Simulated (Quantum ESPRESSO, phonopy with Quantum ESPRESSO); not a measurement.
# AlP (F-43m): a volume series of phonon spectra, part 7 of 8

Wanted: mode Grüneisen parameters of AlP and a free-energy fit over volumes.

What experiment has found for this phase:
- heat capacity C_P per formula unit 42 J/mol/K and bulk modulus 86 GPa near room temperature (given in “High-Throughput Prediction of Finite-Temperature Properties using the Quasi-Harmonic Approximation”, 2016, arXiv:1603.06924)

Quantum ESPRESSO 7.5; DFT PBE, scalar-relativistic, plane waves, GBRV ultrasoft pseudopotentials.

So far. Step 13 (Ground state at this cell, V/V0 0.985): The run ends at a pressure of 1.29 GPa. Step 14 (Zone-centre response): The Born charges sum to zero within 0.044 e; the rest is removed before use. Acoustic frequencies in this log differ from zero by the error of the sum rule, which ph.x does not impose.

The database entry behind the starting cell differs from later determinations by our own check (0.1 to 0.3 % short, probably kX units), so it need not match the best structure at ambient conditions.

### 16. Lattice dynamics at this volume, V/V0 0.985

This step: DFT PBE, scalar-relativistic, plane waves, GBRV ultrasoft pseudopotentials (phonopy with Quantum ESPRESSO 4.10.0 / 7.5).

The job ended after 11 min (8 threads of Arm Neoverse V2, shared host).

No mode is imaginary beyond numerical noise along the path. The highest zone-centre mode (no LO–TO term) moved by +1.8 % for a volume change of -1.5 %.

The time given is that of the 2 pw.x runs on displaced cells behind this step.

### 17. Self-consistent run, V/V0 1.03

A tight ground state at this cell gives the energy of this member; its pressure is the stress at this cutoff, which can carry an offset from the finite basis.

This step: DFT PBE, scalar-relativistic, plane waves, GBRV ultrasoft pseudopotentials (Quantum ESPRESSO 7.5).

System of this step: AlP. The structure is cubic, space group F-43m (No. 216). The conventional cell has a = 5.560 Å, b = 5.560 Å, c = 5.560 Å, α = 90.00°, β = 90.00°, γ = 90.00°. Nearest to Al lie 4 P at 2.41 Å. Nearest to P lie 4 Al at 2.41 Å. Farther neighbours are not listed.

scf.in

```
 &control
    calculation='scf',
    prefix='x',
    outdir='./tmp',
    pseudo_dir='./pseudo',
    tprnfor=.true.,
    tstress=.true.,
 /
 &system
    ibrav=0,
    nat=2,
    ntyp=2,
    ecutwfc=40.0,
    ecutrho=240.0,
    occupations='fixed',
    nbnd=6,
 /
 &electrons
    conv_thr=1.0d-12,
    mixing_beta=0.7,
    electron_maxstep=100,
 /
ATOMIC_SPECIES
 Al     26.9815  Al.upf
 P      30.9738  P.upf
CELL_PARAMETERS angstrom
     0.000000000    2.779965094    2.779965094
     2.779965094    0.000000000    2.779965094
     2.779965094    2.779965094    0.000000000
ATOMIC_POSITIONS crystal
 Al     0.000000000   0.000000000   0.000000000
 P      0.250000000   0.250000000   0.250000000
K_POINTS automatic
 8 8 8 0 0 0
```

The run is started by

```sh
$ OMP_NUM_THREADS=1 mpirun -n 8 pw.x -nk 8 -in scf.in > scf.out
```

Log:

```text
[banner, memory and clock lines left out]
Program PWSCF v.7.5

     Message from routine setup:
     using ibrav=0 with symmetry is DISCOURAGED, use correct ibrav instead

     G-vector sticks info

     bravais-lattice index     =            0
     lattice parameter (alat)  =       7.4294  a.u.
     unit-cell volume          =     289.9644 (a.u.)^3
     number of atoms/cell      =            2
     number of atomic types    =            2
     number of electrons       =         8.00
[...]
atom    2 type  2   force =     0.00000000    0.00000000   -0.00000000

     Total force =     0.000000     Total SCF correction =     0.000000

     Computing stress (Cartesian axis) and pressure

          total   stress  (Ry/bohr**3)                   (kbar)     P=      -22.89
[...]
0.00000000  -0.00015563   0.00000000            0.00      -22.89        0.00
  -0.00000000   0.00000000  -0.00015563           -0.00        0.00      -22.89

     XML data file, charge density, pseudopotentials, collected wavefunctions
[key lines of the parts left out:]
!    total energy              =     -22.31711738 Ry
convergence has been achieved in  11 iterations
```

The job ended after 2 s (8 MPI ranks).

The run ends at a pressure of -2.29 GPa.

### 18. Zone-centre response

In a polar crystal the Born charges and ε∞ give the long-range dipole term that a finite supercell misses. They are those of this k-mesh and were not tested on a denser one; where the gap is small they converge slowly, and the LO modes with them.

ph.in

```
phonons
 &inputph
    prefix='x',
    outdir='./tmp',
    fildyn='x.dyn',
    tr2_ph=1.0d-18,
    epsil=.true.,
 /
0.000000000 0.000000000 0.000000000
```

scf.in is that of step 17.

The run is started by

```sh
$ OMP_NUM_THREADS=1 mpirun -n 8 ph.x -nk 8 -in ph.in > ph.out
```

Log:

```text
[banner, memory and clock lines left out]
Program PHONON v.7.5

     ./tmp/x.save/

     IMPORTANT: XC functional enforced from input :
     Exchange-correlation= PBE
                           (   1   4   3   4   0   0   0)
     Any further DFT definition will be discarded
     Please, verify this is what you really want

     G-vector sticks info

     Reading collected, re-writing distributed wavefunctions in ./tmp/

     Number and degeneracy of irreps per q-point
       N         xq(1)         xq(2)         xq(3)   N irreps
[...]
freq (    1) =      -0.134097 [THz] =      -4.472978 [cm-1]
     freq (    2) =      -0.134097 [THz] =      -4.472978 [cm-1]
     freq (    3) =      -0.134097 [THz] =      -4.472978 [cm-1]
     freq (    4) =      12.350813 [THz] =     411.978779 [cm-1]
     freq (    5) =      12.350813 [THz] =     411.978779 [cm-1]
     freq (    6) =      12.350813 [THz] =     411.978779 [cm-1]
 **************************************************************************

     Mode symmetry, T_d (-43m)  point group:

     freq (   1-   3) =         -4.5  [cm-1]   --> T_2  G_15 P_4   I+R
     freq (   4-   6) =        412.0  [cm-1]   --> T_2  G_15 P_4   I+R
```

Wall time 17 s (8 MPI ranks).

ε∞:

```
8.45 0.00 0.00
0.00 8.45 0.00
0.00 0.00 8.45
```

The Born charges sum to zero within 0.044 e; the rest is removed before use. Acoustic frequencies in this log differ from zero by the error of the sum rule, which ph.x does not impose.

### 19. Forces on a displaced cell

One atom (for the harmonic constants) or a pair of atoms (for the cubic ones) is moved by a few hundredths of an ångström; the forces on all atoms give a column of force constants. The threshold is tight because the forces are small.

System of this step: AlP. The cell holds 54 atoms: 27 Al and 27 P. Its edges and angles: a = 11.794 Å, b = 11.794 Å, c = 11.794 Å, α = 60.0°, β = 60.0°, γ = 60.0°. It derives from AlP, repeated 3×3×3.

disp-00001.in

```
 &control
    calculation='scf',
    prefix='x',
    outdir='./tmp',
    pseudo_dir='./pseudo',
    tprnfor=.true.,
    disk_io='none',
 /
 &system
    ibrav=0,
    nat=54,
    ntyp=2,
    ecutwfc=40.0,
    ecutrho=240.0,
    occupations='fixed',
    nbnd=110,
 /
 &electrons
    conv_thr=1.0d-11,
    mixing_beta=0.7,
    electron_maxstep=100,
 /
ATOMIC_SPECIES
 Al     26.9815  Al.upf
 P      30.9738  P.upf
CELL_PARAMETERS angstrom
     0.000000000    8.339895282    8.339895282
     8.339895282    0.000000000    8.339895282
     8.339895282    8.339895282    0.000000000
ATOMIC_POSITIONS crystal
 Al     0.001695721   0.000000000   0.000000000
 Al     0.333333333   0.000000000   0.000000000
 Al     0.666666667   0.000000000   0.000000000
 Al     0.000000000   0.333333333   0.000000000
 Al     0.333333333   0.333333333   0.000000000
 Al     0.666666667   0.333333333   0.000000000
 Al     0.000000000   0.666666667   0.000000000
 Al     0.333333333   0.666666667   0.000000000
 Al     0.666666667   0.666666667   0.000000000
 Al     0.000000000   0.000000000   0.333333333
 Al     0.333333333   0.000000000   0.333333333
 Al     0.666666667   0.000000000   0.333333333
 Al     0.000000000   0.333333333   0.333333333
 Al     0.333333333   0.333333333   0.333333333
 Al     0.666666667   0.333333333   0.333333333
 Al     0.000000000   0.666666667   0.333333333
 Al     0.333333333   0.666666667   0.333333333
 Al     0.666666667   0.666666667   0.333333333
 Al     0.000000000   0.000000000   0.666666667
 Al     0.333333333   0.000000000   0.666666667
 Al     0.666666667   0.000000000   0.666666667
 Al     0.000000000   0.333333333   0.666666667
 Al     0.333333333   0.333333333   0.666666667
 Al     0.666666667   0.333333333   0.666666667
 Al     0.000000000   0.666666667   0.666666667
 Al     0.333333333   0.666666667   0.666666667
 Al     0.666666667   0.666666667   0.666666667
 P      0.083333333   0.083333333   0.083333333
 P      0.416666667   0.083333333   0.083333333
 P      0.750000000   0.083333333   0.083333333
 P      0.083333333   0.416666667   0.083333333
 P      0.416666667   0.416666667   0.083333333
 P      0.750000000   0.416666667   0.083333333
 P      0.083333333   0.750000000   0.083333333
 P      0.416666667   0.750000000   0.083333333
 P      0.750000000   0.750000000   0.083333333
 P      0.083333333   0.083333333   0.416666667
 P      0.416666667   0.083333333   0.416666667
 P      0.750000000   0.083333333   0.416666667
 P      0.083333333   0.416666667   0.416666667
 P      0.416666667   0.416666667   0.416666667
 P      0.750000000   0.416666667   0.416666667
 P      0.083333333   0.750000000   0.416666667
 P      0.416666667   0.750000000   0.416666667
 P      0.750000000   0.750000000   0.416666667
 P      0.083333333   0.083333333   0.750000000
 P      0.416666667   0.083333333   0.750000000
 P      0.750000000   0.083333333   0.750000000
 P      0.083333333   0.416666667   0.750000000
 P      0.416666667   0.416666667   0.750000000
 P      0.750000000   0.416666667   0.750000000
 P      0.083333333   0.750000000   0.750000000
 P      0.416666667   0.750000000   0.750000000
 P      0.750000000   0.750000000   0.750000000
K_POINTS automatic
 2 2 2 0 0 0
```

The run is started by

```sh
$ OMP_NUM_THREADS=1 mpirun -n 4 pw.x -nk 4 -in disp-00001.in > disp-00001.out
```

Log:

```text
[banner, memory and clock lines left out]
Program PWSCF v.7.5

     Message from routine setup:
     using ibrav=0 with symmetry is DISCOURAGED, use correct ibrav instead

     G-vector sticks info

     bravais-lattice index     =            0
     lattice parameter (alat)  =      22.2882  a.u.
     unit-cell volume          =    7829.0378 (a.u.)^3
     number of atoms/cell      =           54
     number of atomic types    =            2
     number of electrons       =       216.00
[...]
atom    1 type  1   force =    -0.00019667   -0.00538034   -0.00538034
     atom    2 type  1   force =    -0.00017794    0.00038728    0.00038728
     atom    3 type  1   force =     0.00018170    0.00038198    0.00038198
[...]
atom   53 type  2   force =     0.00003226    0.00000891    0.00000891
     atom   54 type  2   force =     0.00000008   -0.00001017   -0.00001017

     Total force =     0.009222     Total SCF correction =     0.000005
     Message from routine punch:
     Nothing written, as per user request (disk_io='none')
[key lines of the parts left out:]
!    total energy              =    -602.54764495 Ry
convergence has been achieved in  16 iterations
```

It took 11 min on 4 MPI ranks; 44 min of CPU time.

### 20. Phonons, V/V0 1.03

This step: DFT PBE, scalar-relativistic, plane waves, GBRV ultrasoft pseudopotentials (phonopy with Quantum ESPRESSO 4.10.0 / 7.5).

Elapsed: 11 min, on 8 threads; 88 min of CPU time.

No mode is imaginary beyond numerical noise along the path. The highest zone-centre mode (no LO–TO term) moved by -3.5 % for a volume change of +3.0 %.

The time given is that of the 2 pw.x runs on displaced cells behind this step.

### 21. Ground state at this cell, V/V0 0.97

A tight ground state at this cell gives the energy of this member; its pressure is the stress at this cutoff, which can carry an offset from the finite basis.

This step: DFT PBE, scalar-relativistic, plane waves, GBRV ultrasoft pseudopotentials (Quantum ESPRESSO 7.5).

System of this step: AlP. Symmetry: F-43m, No. 216, cubic system. Conventional cell: a = 5.450 Å, b = 5.450 Å, c = 5.450 Å, α = 90.00°, β = 90.00°, γ = 90.00°. Al has 4 P at 2.36 Å nearest. P has 4 Al at 2.36 Å nearest. Farther neighbours are not listed.

scf.in: that of step 18 with these lines changed.

```diff
@@ -26,5 +26,5 @@
 CELL_PARAMETERS angstrom
-     0.000000000    2.779965094    2.779965094
-     2.779965094    0.000000000    2.779965094
-     2.779965094    2.779965094    0.000000000
+     0.000000000    2.724901739    2.724901739
+     2.724901739    0.000000000    2.724901739
+     2.724901739    2.724901739    0.000000000
 ATOMIC_POSITIONS crystal
```

The run is started by

```sh
$ OMP_NUM_THREADS=1 mpirun -n 8 pw.x -nk 8 -in scf.in > scf.out
```

Log:

```text
[banner, memory and clock lines left out]
Program PWSCF v.7.5

     Message from routine setup:
     using ibrav=0 with symmetry is DISCOURAGED, use correct ibrav instead

     G-vector sticks info

     bravais-lattice index     =            0
     lattice parameter (alat)  =       7.2822  a.u.
     unit-cell volume          =     273.0732 (a.u.)^3
     number of atoms/cell      =            2
     number of atomic types    =            2
     number of electrons       =         8.00
[...]
atom    2 type  2   force =     0.00000000    0.00000000    0.00000000

     Total force =     0.000000     Total SCF correction =     0.000000

     Computing stress (Cartesian axis) and pressure

          total   stress  (Ry/bohr**3)                   (kbar)     P=       26.81
[...]
-0.00000000   0.00018227  -0.00000000           -0.00       26.81       -0.00
  -0.00000000  -0.00000000   0.00018227           -0.00       -0.00       26.81

     XML data file, charge density, pseudopotentials, collected wavefunctions
[key lines of the parts left out:]
!    total energy              =     -22.31702918 Ry
convergence has been achieved in  10 iterations
```

Elapsed: 1.8 s, on 8 MPI ranks; 14 s of CPU time.

The run ends at a pressure of 2.68 GPa.

### 22. Born charges and dielectric tensor

In a polar crystal the Born charges and ε∞ give the long-range dipole term that a finite supercell misses. They are those of this k-mesh and were not tested on a denser one; where the gap is small they converge slowly, and the LO modes with them.

ph.in is that of step 18.

scf.in is that of step 21.

The run is started by

```sh
$ OMP_NUM_THREADS=1 mpirun -n 8 ph.x -nk 8 -in ph.in > ph.out
```

Log:

```text
[banner, memory and clock lines left out]
Program PHONON v.7.5

     ./tmp/x.save/

     IMPORTANT: XC functional enforced from input :
     Exchange-correlation= PBE
                           (   1   4   3   4   0   0   0)
     Any further DFT definition will be discarded
     Please, verify this is what you really want

     G-vector sticks info

     Reading collected, re-writing distributed wavefunctions in ./tmp/

     Number and degeneracy of irreps per q-point
       N         xq(1)         xq(2)         xq(3)   N irreps
[...]
freq (    1) =      -0.127786 [THz] =      -4.262489 [cm-1]
     freq (    2) =      -0.127786 [THz] =      -4.262489 [cm-1]
     freq (    3) =      -0.127786 [THz] =      -4.262489 [cm-1]
     freq (    4) =      13.278564 [THz] =     442.925230 [cm-1]
     freq (    5) =      13.278564 [THz] =     442.925230 [cm-1]
     freq (    6) =      13.278564 [THz] =     442.925230 [cm-1]
 **************************************************************************

     Mode symmetry, T_d (-43m)  point group:

     freq (   1-   3) =         -4.3  [cm-1]   --> T_2  G_15 P_4   I+R
     freq (   4-   6) =        442.9  [cm-1]   --> T_2  G_15 P_4   I+R
```

Run time: 16 s. Hardware: 8 MPI ranks.

ε∞:

```
8.32 0.00 0.00
0.00 8.32 0.00
0.00 0.00 8.32
```

The Born charges sum to zero within 0.044 e; the rest is removed before use. Acoustic frequencies in this log differ from zero by the error of the sum rule, which ph.x does not impose.

### 23. Forces on a displaced cell

One atom (for the harmonic constants) or a pair of atoms (for the cubic ones) is moved by a few hundredths of an ångström; the forces on all atoms give a column of force constants. The threshold is tight because the forces are small.

System of this step: AlP. The cell holds 54 atoms: 27 Al and 27 P. Its edges and angles: a = 11.561 Å, b = 11.561 Å, c = 11.561 Å, α = 60.0°, β = 60.0°, γ = 60.0°. It derives from AlP, repeated 3×3×3.

disp-00001.in: that of step 19 with these lines changed.

```diff
@@ -26,7 +26,7 @@
 CELL_PARAMETERS angstrom
-     0.000000000    8.339895282    8.339895282
-     8.339895282    0.000000000    8.339895282
-     8.339895282    8.339895282    0.000000000
+     0.000000000    8.174705216    8.174705216
+     8.174705216    0.000000000    8.174705216
+     8.174705216    8.174705216    0.000000000
 ATOMIC_POSITIONS crystal
- Al     0.001695721   0.000000000   0.000000000
+ Al     0.001729987   0.000000000   0.000000000
  Al     0.333333333   0.000000000   0.000000000
```

The run is started by

```sh
$ OMP_NUM_THREADS=1 mpirun -n 4 pw.x -nk 4 -in disp-00001.in > disp-00001.out
```

Log:

```text
[banner, memory and clock lines left out]
Program PWSCF v.7.5

     Message from routine setup:
     using ibrav=0 with symmetry is DISCOURAGED, use correct ibrav instead

     G-vector sticks info

     bravais-lattice index     =            0
     lattice parameter (alat)  =      21.8467  a.u.
     unit-cell volume          =    7372.9773 (a.u.)^3
     number of atoms/cell      =           54
     number of atomic types    =            2
     number of electrons       =       216.00
[...]
atom    1 type  1   force =    -0.00023888   -0.00623685   -0.00623685
     atom    2 type  1   force =    -0.00017769    0.00041018    0.00041018
     atom    3 type  1   force =     0.00018140    0.00040462    0.00040462
[...]
atom   53 type  2   force =     0.00003369    0.00000826    0.00000826
     atom   54 type  2   force =     0.00000003   -0.00001091   -0.00001091

     Total force =     0.010832     Total SCF correction =     0.000002
     Message from routine punch:
     Nothing written, as per user request (disk_io='none')
[key lines of the parts left out:]
!    total energy              =    -602.54429445 Ry
convergence has been achieved in  17 iterations
```

The job ended after 11 min (4 MPI ranks; 44 min of CPU time).

### 24. Lattice dynamics at this volume, V/V0 0.97

This step: DFT PBE, scalar-relativistic, plane waves, GBRV ultrasoft pseudopotentials (phonopy with Quantum ESPRESSO 4.10.0 / 7.5).

It took 11 min on 8 threads; 87 min of CPU time.

Phonopy, LO-TO term from ph.x's tensors. The phonon branches at the labelled points (cm⁻¹):

| point | branch 1 | branch 2 | branch 3 | branch 4 | branch 5 | branch 6 |
| --- | --- | --- | --- | --- | --- | --- |
| Γ | 0 | 0 | 0 | 443 | 443 | 497 |
| X | 142 | 142 | 364 | 410 | 412 | 412 |
| U | 140 | 189 | 334 | 377 | 416 | 437 |
| jump to K | 140 | 189 | 334 | 377 | 416 | 437 |
| Γ | 0 | 0 | 0 | 443 | 443 | 497 |
| L | 107 | 107 | 339 | 405 | 428 | 428 |
| W | 172 | 174 | 331 | 370 | 426 | 428 |
| X | 142 | 142 | 364 | 410 | 412 | 412 |

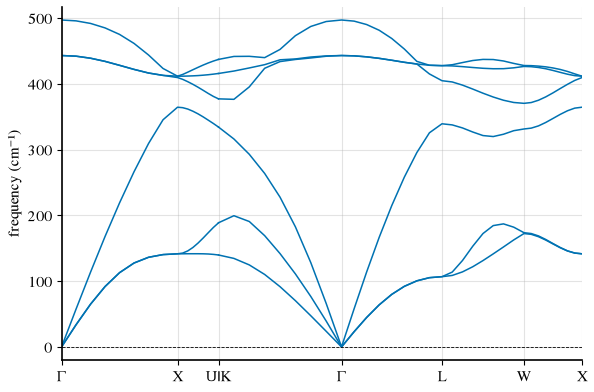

Phonon branches along the path.

No mode is imaginary beyond numerical noise along the path. The highest zone-centre mode (no LO–TO term) moved by +3.7 % for a volume change of -3.0 %.

The time given is that of the 2 pw.x runs on displaced cells behind this step.

### 25. Ground state at this cell, V/V0 1.05

A tight ground state at this cell gives the energy of this member; its pressure is the stress at this cutoff, which can carry an offset from the finite basis.

This step: DFT PBE, scalar-relativistic, plane waves, GBRV ultrasoft pseudopotentials (Quantum ESPRESSO 7.5).

System of this step: AlP. The structure is cubic, space group F-43m (No. 216). The conventional cell has a = 5.596 Å, b = 5.596 Å, c = 5.596 Å, α = 90.00°, β = 90.00°, γ = 90.00°. Nearest to Al lie 4 P at 2.42 Å. Nearest to P lie 4 Al at 2.42 Å. Farther neighbours are not listed.

scf.in: that of step 22 with these lines changed.

```diff
@@ -26,5 +26,5 @@
 CELL_PARAMETERS angstrom
-     0.000000000    2.724901739    2.724901739
-     2.724901739    0.000000000    2.724901739
-     2.724901739    2.724901739    0.000000000
+     0.000000000    2.797843174    2.797843174
+     2.797843174    0.000000000    2.797843174
+     2.797843174    2.797843174    0.000000000
 ATOMIC_POSITIONS crystal
```

The run is started by

```sh
$ OMP_NUM_THREADS=1 mpirun -n 8 pw.x -nk 8 -in scf.in > scf.out
```

Log:

```text
[banner, memory and clock lines left out]
Program PWSCF v.7.5

     Message from routine setup:
     using ibrav=0 with symmetry is DISCOURAGED, use correct ibrav instead

     G-vector sticks info

     bravais-lattice index     =            0
     lattice parameter (alat)  =       7.4772  a.u.
     unit-cell volume          =     295.5947 (a.u.)^3
     number of atoms/cell      =            2
     number of atomic types    =            2
     number of electrons       =         8.00
[...]
atom    2 type  2   force =    -0.00000000    0.00000000    0.00000000

     Total force =     0.000000     Total SCF correction =     0.000000

     Computing stress (Cartesian axis) and pressure

          total   stress  (Ry/bohr**3)                   (kbar)     P=      -36.31
[...]
0.00000000  -0.00024683  -0.00000000            0.00      -36.31       -0.00
   0.00000000  -0.00000000  -0.00024683            0.00       -0.00      -36.31

     XML data file, charge density, pseudopotentials, collected wavefunctions
[key lines of the parts left out:]
!    total energy              =     -22.31598312 Ry
convergence has been achieved in  10 iterations
```

The job ended after 1.8 s (8 MPI ranks; 14 s of CPU time).

The run ends at a pressure of -3.63 GPa.

(Continued in part 8 of 8.)

[Logs are printed without paths, hosts, clocks, repeated set-up lines and the standing remarks that a program may print on its own settings, such as how far it seeks lower states.]

[Hosts, paths, dates, database ids (printed as entryN), source tags and the programs' standing remarks are cut or masked in the printed files.]

[A step with changed settings may run another functional than the one named; its input shows which.]

[Of the runs on displaced cells, only some may be shown.]
